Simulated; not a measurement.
# Phonon dispersion of SrTl

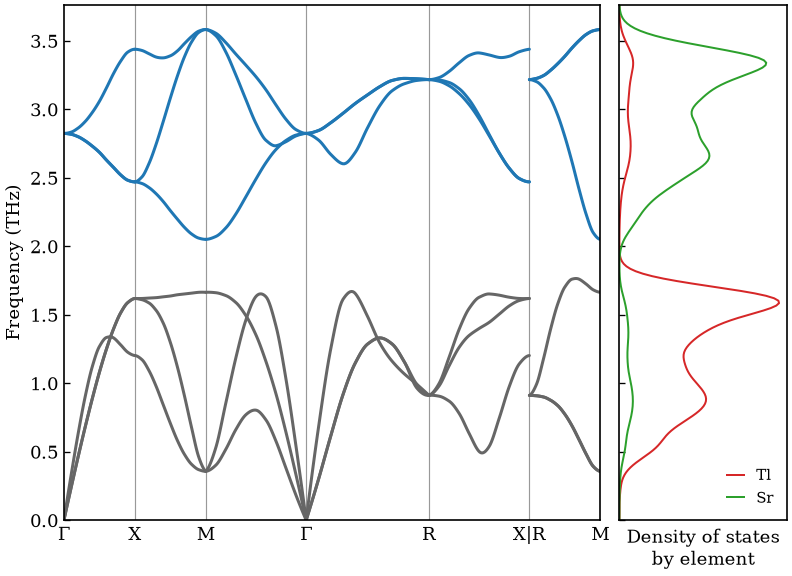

SrTl in the cubic space group Pm3̄m, with a = 4.016 Å. The plot shows phonons computed with PBEsol by linear response on a 4 × 4 × 4 mesh of wavevectors, at the computed lattice constants. Acoustic and optical branches have colours of their own. The density of states is smoothed a little.

On the lines shown the spectrum ends at 3.58 THz, at M. Between 1.76 and 2.05 THz there are no modes; this gap parts the acoustic from the optical branches on these lines. Half of the modes lie below 1.77 THz. The slopes of the acoustic branches next to Γ give speeds of sound towards X of 1.9 km/s for the two transverse waves and 2.6 km/s for the longitudinal one. The zero-point energy comes to 13.0 meV per atom.

The run (DFPT phonons, PBEsol, SrTl, 2 atoms, k-mesh 12×12×12, cutoff 420 eV, q-mesh 4×4×4) took 6.9 min on 4 threads of Arm Neoverse V1, shared host.
